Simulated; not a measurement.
# Predicting a coupling of MnAu from a short series in isotropic strain

One exchange coupling of MnAu was computed for several values of isotropic strain. Fit a simple law to all rows but one, and predict the row left out.

Calculated with an electronic-structure code; PBEsol; plane-wave spin-polarised DFT, collinear, PAW, exchange couplings from one run's states; PAW set soft_1.

## (1) Set-up

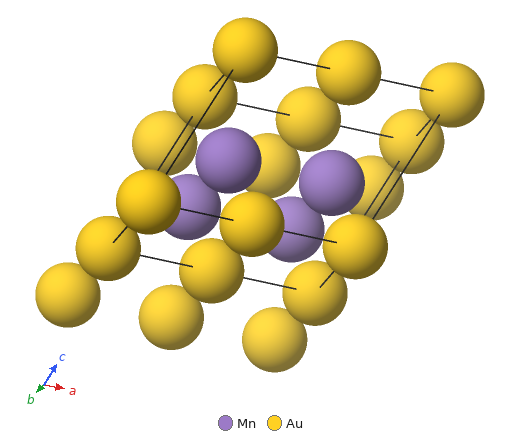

The starting structure, seen from a free direction (manganese light purple, gold yellow). 1×2×1 cells are drawn. Some periodic images of atoms are drawn too.

## (2) The reference run

input.yaml reads:

```yaml
crystal:
  lattice:
    - [6.41551614, 0.0, 0.0]
    - [3.20775807, 3.20775807, 0.0]
    - [3.20775807, 0.0, 3.20775807]
  atoms:
    - { symbol: Mn, position: [0.75, 0.5, 0.5], spin: 3.9 }
    - { symbol: Mn, position: [0.25, 0.5, 0.5], spin: -3.9 }
    - { symbol: Au, position: [0.0, 0.0, 0.0] }
    - { symbol: Au, position: [0.5, 0.0, 0.0] }
magnetization:
  spin_polarized: true
kpoints:
  mp_grid: { grid: [6, 12, 12] }
  band_path:
    path:
      - [0.0, 0.0, 0.0]
      - [0.0, 0.5, 0.0]
      - [0.25, 0.625, 0.25]
      - [0.75, 0.75, 0.375]
      - [0.0, 0.0, 0.0]
      - [0.5, 0.5, 0.5]
      - [0.5, 0.75, 0.25]
    npoints: 11
hamiltonian:
  xc: pbesol
  pseudopotentials: { kind: paw, paw: { folder: soft_1 }, xc_functional: pbe }
scf:
  occupations: { method: fermi_dirac, width: 0.1 }
  lower_state_search: "off"
output:
  write_bands: true
  eigenstates:
    nscf_kmesh: { grid: [6, 12, 12] }
    top_band: c68
    exchange_couplings: { magnetic: [{ species: Mn }] }
checkpoint:
  read: ground.run
```

The run is started by

```
$ dft run input.yaml --threads 4 --pin off --max-ram 8192MiB --backend cpu --events-out ev --progress --plain --runs-dir out
```

Numbers of over 12 decimals in the logs are rounded to 6 here.

What it wrote:

```text
[...]
k-point 0 ↑: bands = [... 30 lower, 14.9801, 14.9801, 17.7538, 17.7538, 17.7538, 18.6356, 18.6356, 20.2995, ... 8 higher]
  k-point 1 ↑: bands = [... 30 lower, 14.9462, 14.9840, 17.6430, 17.6492, 17.6492, 18.5826, 18.6138, 20.3981, ... 8 higher]
  k-point 2 ↑: bands = [... 30 lower, 14.8482, 14.9923, 17.3961, 17.3961, 17.4296, 18.4148, 18.5547, 20.5708, ... 8 higher]
  k-point 43 ↓: bands = [... 30 lower, 15.1141, 15.1141, 15.5724, 17.5830, 17.5830, 18.3890, 18.4286, 18.4286, ... 8 higher]
[key lines of the parts left out:]
SCF converged after 2 iterations
Magnetization: -0.0000 μB (34.0000 up, 34.0000 down)
Free energy (F): -33755.008057 eV
Fermi energy:    17.123259 eV
```

The job ended after 2.7 min (4 threads of Arm Neoverse V2, shared host; peak memory 1.7 GiB; 11 min of CPU time).

The state is antiferromagnetic, the couplings are taken by the formula for constrained moments, and E = −Σ J_ij e_i·e_j over ordered pairs of unit vectors. The series follows the Mn–Mn pairs at 5.56 Å that are the strongest in this run. The other runs scale the cell and the atoms with it by 1 + ε, without relaxing, and converge the same order anew.

## (3) The series

| strain ε (%) | J (meV) | mean-field temperature (K) | largest moment (μB) | cheapest rotation on the mesh | gap |
| --- | --- | --- | --- | --- | --- |
| -4 | -14.21 | 994 | 3.60 | negative | none |
| -2 | ? | ? | ? | ? | ? |
| -1 | -12.19 | 934 | 3.83 | negative | none |
| 0 | -11.55 | 910 | 3.90 | negative | none |
| +1 | -10.9 | 881 | 3.97 | negative | none |
| +2 | -10.27 | 845 | 4.03 | negative | none |
| +4 | -9.061 | 759 | 4.14 | negative | none |

The cheapest rotation is the lowest energy of a small turn of the moments; a negative one marks a state that is not the lowest by its couplings. Wanted: J at strain ε = -2 %.

## (4) The fit

J is a net of several terms, and no law is assured; as a first guess try a power of the distance, |J| ∝ d^(−n), a straight line of ln|J| against ln(1 + ε): ln|J| = a + b ln(1 + ε), with n = −b.

| x = ln(1 + ε) | y = ln\|J\| | x − x̄ | y − ȳ | fit |
| --- | --- | --- | --- | --- |
| -0.04082 | 2.654 | -0.0438 | 0.233 | 2.666 |
| -0.01005 | 2.501 | -0.0131 | 0.0801 | 2.494 |
| 0 | 2.447 | -0.00302 | 0.0261 | 2.437 |
| 0.009950 | 2.389 | 0.00693 | -0.0318 | 2.382 |
| 0.01980 | 2.329 | 0.0168 | -0.0913 | 2.327 |
| 0.03922 | 2.204 | 0.0362 | -0.217 | 2.218 |

With x̄ = 0.003017 and ȳ = 2.421, least squares gives b = Σ(x − x̄)(y − ȳ)/Σ(x − x̄)² = -5.598 and a = ȳ − b x̄ = 2.437. At x = -0.02020 the line gives y = 2.551, so J = -12.8 meV.

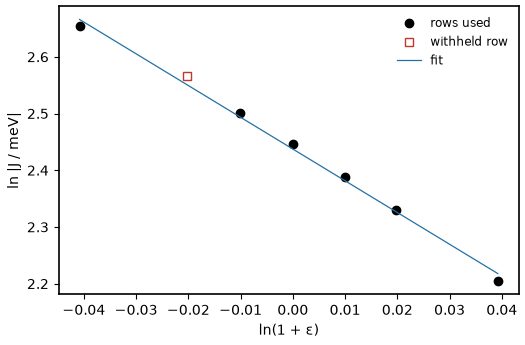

The straight-line fit, with the withheld run beside it.

## (5) Results

| Quantity | Value |
| --- | --- |
| J predicted by the fit | -12.8 meV |
| J of the withheld run | -13.0 meV |
| mean-field temperature of the withheld run | 968 K |
| largest moment of the withheld run | 3.76 μB |
| its cheapest rotation and gap | negative, none |

**Reading.** The fit predicts -12.8 meV, and the withheld run gave -13.0 meV: a miss of 1.5 %. The line holds the rows used within 2 % of J. The mean exponent is n = 5.6; between neighbouring rows it runs from 5.0 to 6.5. In 7 of the 7 runs the program gave no Tyablikov temperature (state not lowest). In every row the state is not the lowest by its own couplings, so another order may lie lower. Where the cheapest rotation is negative the state is not the lowest by its own couplings, or nearly so, and the mean-field temperature can be that of another order; the fit is made on J alone.

Caveats: Computed site moments are counted inside spheres whose size follows the cell. Atoms were strained with the cell and not relaxed. Temperatures are mean-field values for classical spins, which lie above the model's own transition. Against total energies, these couplings put the other orders at -36 meV («antiferro q=(0,0,1/2) +−», self-consistent 3.9), 130 meV («ferro +», self-consistent 105) and 185 meV («antiferro q=(0,1/2,1/2) +−», self-consistent 181) a magnetic atom above «antiferro q=(1/2,1/2,1/2) +−» (free energies at a smearing of 0.1 eV; pairs out to 11.1 Å, the last 1 Å of which moves the sums by up to 23 meV; q in fractions of the reciprocal vectors of the smallest cell). The cell is a computed entry of a database, at its computed volume; whether it is the phase that this substance takes at low temperature was not checked, so the results belong to this structure alone. The program's own search for lower states was off in the run that this rests on.

[Logs and program files are shortened in this print: banners, set-up blocks, solver, clock and traceback lines can be left out without a mark of their own.]

[Logs are printed without paths, hosts, clocks, repeated set-up lines and the standing remarks that a program may print on its own settings, such as how far it seeks lower states.]

[Hosts, paths, dates, database ids (printed as entryN), source tags and the programs' standing remarks are cut or masked in the printed files.]

[Where a cell is said to come from a database of computed structures, the database is the Materials Project.]
